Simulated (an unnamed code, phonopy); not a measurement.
## KF (Carobbiite): highest at Gamma without the LO-TO term against volume, fitted and tested on a withheld row

System: KF (Carobbiite), 1 K and 1 F in the cell, space group Fm-3m. From the study “Grüneisen parameters and expansion of KF (Carobbiite, Fm-3m)”.

Method: DFT LDA, scalar-relativistic, plane waves, PAW (unnamed code). Settings shared by all rows: cutoff 420 eV.

Computed values, one withheld:

```tsv
volume (Å³/atom)	highest at Gamma without the LO-TO term (cm⁻¹)
16.679	226.41
16.937	?
17.195	210.60
17.453	202.95
17.711	195.47
18.055	185.75
```

Fit the rows given and predict the highest at Gamma without the LO-TO term at volume = 16.937 Å³/atom.

**Law.** A mode with a constant Grüneisen parameter γ obeys ln ω = const − γ ln V, a straight line in u = ln(V/17.453). In symbols, ln ω = c0 + c1 u, with highest at Gamma without the LO-TO term in cm⁻¹.

**Fit.** Least squares on 5 rows: the means are -0.0023338 for u and 5.31702 for ln ω; the sums about the means are Sxx = 0.00361747 and Sxy = -0.00901835. So c1 = Sxy/Sxx = -2.493 and c0 = 5.31702 − c1 × (-0.0023338) = 5.3112.

```tsv
volume (Å³/atom)	u	ln ω	computed	fit	computed − fit
16.679	-0.045361	5.4223	226.41	226.849	-0.439
17.195	-0.014893	5.3500	210.60	210.257	0.343
17.453	0	5.3130	202.95	202.593	0.357
17.711	0.014674	5.2754	195.47	195.316	0.154
18.055	0.033911	5.2244	185.75	186.170	-0.420
```

The slope gives γ = −c1 = 2.49: the frequency falls as the cell expands.

**Prediction.** At volume = 16.937 Å³/atom, u = -0.030011, the fit gives ln ω = 5.3860, so the law predicts 218.332 cm⁻¹. The computed value is 218.42 cm⁻¹, 0.088 above the prediction (under 0.1 % of it). The row lies between fitted rows, so this is an interpolation.

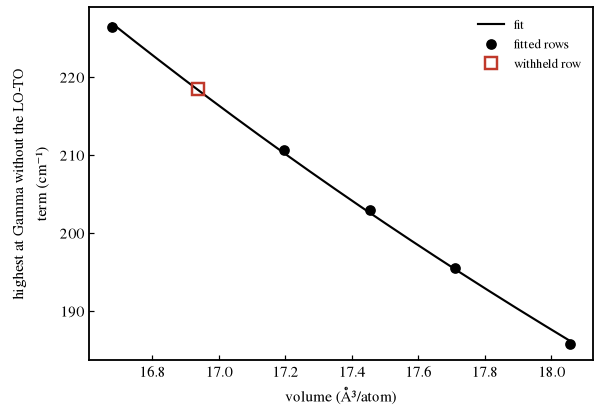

The rows, the fitted law and the withheld row.

Measured cost of this study's runs, whether or not they are used above (unnamed code, LDA, KF, 2 atoms, cutoff 420 eV), all on 4 threads of Arm Neoverse V1, shared host:

| run | k-mesh | q-mesh | runs | wall time |
| --- | --- | --- | --- | --- |
| SCF | 6×6×6 | – | 1 | 0.28 s |
| cell relaxation | 8×8×8 | – | 3 | 0.65 to 2.3 s each |
| DFPT phonons | 8×8×8 | 4×4×4 | 6 | 45 to 49 s each |
| SCF | 8×8×8 | – | 5 | 0.33 to 0.45 s each |

[Logs are printed without paths, hosts, clocks, repeated set-up lines and the standing remarks that a program may print on its own settings, such as how far it seeks lower states.]

[Hosts, paths, dates, database ids (printed as entryN), source tags and the programs' standing remarks are cut or masked in the printed files.]

[A step with changed settings may run another functional than the one named; its input shows which.]
